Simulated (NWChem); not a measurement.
# PBE0/def2-TZVPPD run of NH3 (ammonia)

What is the energy change on altering one bond length of NH3 (ammonia) at PBE0/def2-TZVPPD? 

The results are computed with NWChem 7.3.0.

1 further run of the same task is left out (set aside as unsound or not needed). Runs told in other sessions of the task aren't counted.

**What was measured.**

From NIST CCCBDB, for the gas: dipole moment 1.47 D.

The results are compared with them further down.

## (1) The molecule

NH3 has 4 atoms, charge 0, and is taken as a singlet. SMILES: `N`. The coordinates come from a PBE0-D4/def2-TZVP relaxation.

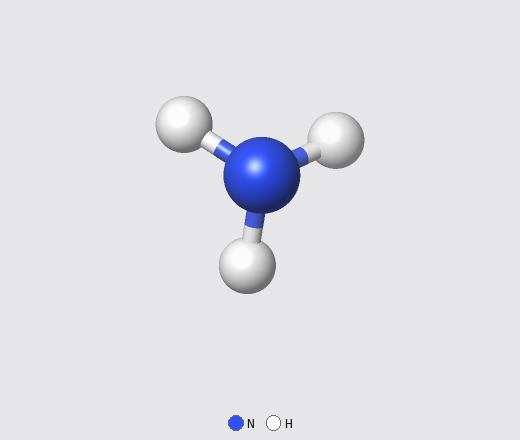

The structure, seen from a chosen angle (nitrogen blue, hydrogen white).

## (2) Energy and forces at PBE0/def2-TZVPPD

nw.nw reads:

```
start nw
memory stack 880 mb heap 220 mb global 1100 mb

geometry noautosym nocenter noautoz
  N     -0.069910     0.249470     0.110930
  H      0.490470    -0.301820     0.749180
  H     -0.887480    -0.301940    -0.118910
  H      0.466920     0.354280    -0.741200
end

basis spherical bse
  * library def2-TZVPPD
end

dft
  xc pbe0
  grid xfine
  convergence energy 1e-08
  maxiter 100
  mulliken
  print medium
end

task dft gradient
```

The run is started by

```sh
nwchem nw.nw > nw.out
```

Output:

```text
[...]
          Wavefunction type:  closed shell.
          No. of atoms     :     4
          No. of electrons :    10
[...]
          Charge           :     0
          Spin multiplicity:     1
[...]
          AO basis - number of functions:    88
[...]
              XC Information
              --------------
                         PBE0 Method XC Functional
                     Hartree-Fock (Exact) Exchange  0.250
          PerdewBurkeErnzerhof Exchange Functional  0.750
            Perdew 1991 LDA Correlation Functional  1.000 local
           PerdewBurkeErnz. Correlation Functional  1.000 non-local
[...]
 d= 0,ls=0.0,diis     1    -56.4929365723 -6.84D+01  4.99D-03  2.53D-01     2.4
[...]
 d= 0,ls=0.0,diis     7    -56.5172553592 -1.97D-09  3.17D-07  5.69D-11    14.9
         Total DFT energy =      -56.517255359220
      One electron energy =      -99.677462361883
           Coulomb energy =       39.169229609503
    Exchange-Corr. energy =       -7.958562483804
 Nuclear repulsion energy =       11.949539876964
[...]
      Total Density - Mulliken Population Analysis
     ---------------------------------------------
    Atom       Charge   Shell Charges
 -----------   ------   -------------------------------------------------------
    1 N    7     7.33   0.82  1.15  0.55  0.79  0.20  0.01  1.55  1.55  0.67  0.01  0.01  0.00  0.00
    2 H    1     0.89   0.27  0.44  0.08  0.02  0.05  0.04  0.00
    3 H    1     0.89   0.27  0.44  0.08  0.02  0.05  0.04  0.00
    4 H    1     0.89   0.27  0.44  0.08  0.02  0.05  0.04  0.00
[...]
  wavefunction    = closed shell
                         DFT ENERGY GRADIENTS
    atom               coordinates                        gradient
                 x          y          z           x          y          z
   1 N      -0.132111   0.471430   0.209627   -0.000015   0.000042   0.000016
   2 H       0.926854  -0.570357   1.415745    0.000347  -0.000174   0.000567
   3 H      -1.677094  -0.570584  -0.224707   -0.000658  -0.000172  -0.000067
   4 H       0.882351   0.669492  -1.400665    0.000326   0.000303  -0.000516
[...]
```

Run time: 20 s. Hardware: 1 thread of Intel Xeon Platinum 8259CL at 2.50GHz (Skylake/Cascade Lake), shared host; peak memory 0.14 GiB.

## (3) The distorted shape: a single-point energy at PBE0/def2-TZVPPD

h3n.nw reads:

```
start h3n
title "H3N"
memory stack 880 mb heap 220 mb global 1100 mb

geometry units angstroms noautosym nocenter noautoz
 N    -0.338349    0.197060    0.537033
 H     0.222031   -0.354230    1.175283
 H    -1.155919   -0.354350    0.307193
 H     0.466920    0.354280   -0.741200
end

basis spherical bse
 * library def2-TZVPPD
end

dft
 xc pbe0
 grid xfine
 convergence energy 1e-08
 iterations 100
 mulliken
end

task dft
```

The run is started by

```sh
nwchem h3n.nw > h3n.out
```

Output:

```text
[...]
          Wavefunction type:  closed shell.
          No. of atoms     :     4
          No. of electrons :    10
[...]
          Charge           :     0
          Spin multiplicity:     1
[...]
          AO basis - number of functions:    88
[...]
              XC Information
              --------------
                         PBE0 Method XC Functional
                     Hartree-Fock (Exact) Exchange  0.250
          PerdewBurkeErnzerhof Exchange Functional  0.750
            Perdew 1991 LDA Correlation Functional  1.000 local
           PerdewBurkeErnz. Correlation Functional  1.000 non-local
[...]
 d= 0,ls=0.0,diis     1    -56.3984226133 -6.70D+01  5.62D-03  2.57D-01     2.4
[...]
 d= 0,ls=0.0,diis     8    -56.4310882930 -3.73D-09  2.92D-07  1.17D-09    17.1
         Total DFT energy =      -56.431088292963
      One electron energy =      -97.017913668062
           Coulomb energy =       37.799001362260
    Exchange-Corr. energy =       -7.806652308104
 Nuclear repulsion energy =       10.594476320943
[...]
      Total Density - Mulliken Population Analysis
     ---------------------------------------------
    Atom       Charge   Shell Charges
 -----------   ------   -------------------------------------------------------
    1 N    7     7.38   0.82  1.15  0.57  0.84  0.23  0.01  1.45  1.52  0.76  0.00  0.02  0.00  0.00
    2 H    1     0.88   0.27  0.43  0.07  0.02  0.05  0.05  0.00
    3 H    1     0.88   0.27  0.43  0.07  0.02  0.05  0.05  0.00
    4 H    1     0.86   0.16  0.44  0.21  0.00  0.03  0.02  0.00
[...]
```

It took 18 s on 1 thread of Intel Xeon Platinum 8259CL at 2.50GHz (Skylake/Cascade Lake), shared host; peak memory 0.12 GiB.

## (4) Results

Level: PBE0/def2-TZVPPD.

| quantity | value |
| --- | --- |
| first shape: total energy | -56.51726 Eh |
| first shape: dipole moment | 1.51 D |
| first shape: HOMO energy | -7.69 eV |
| first shape: LUMO energy | 0.35 eV |
| first shape: HOMO–LUMO gap | 8.05 eV |
| first shape: largest force on an atom | 0.035 eV/Å |
| distorted shape: total energy | -56.43109 Eh |
| distorted shape: dipole moment | 1.41 D |
| distorted shape: HOMO energy | -7.68 eV |
| distorted shape: LUMO energy | -1.18 eV |
| distorted shape: HOMO–LUMO gap | 6.50 eV |
| energy change with the N1–H4 bond stretched from 1.013 to 1.519 Å | 2.345 eV |

What this shows: With the N1–H4 bond stretched from 1.013 to 1.519 Å the energy rises by 2.34 eV (54 kcal/mol). The measured dipole moment is 1.47 D (NIST CCCBDB); the computed value is 0.04 D (2.6 %) too high.
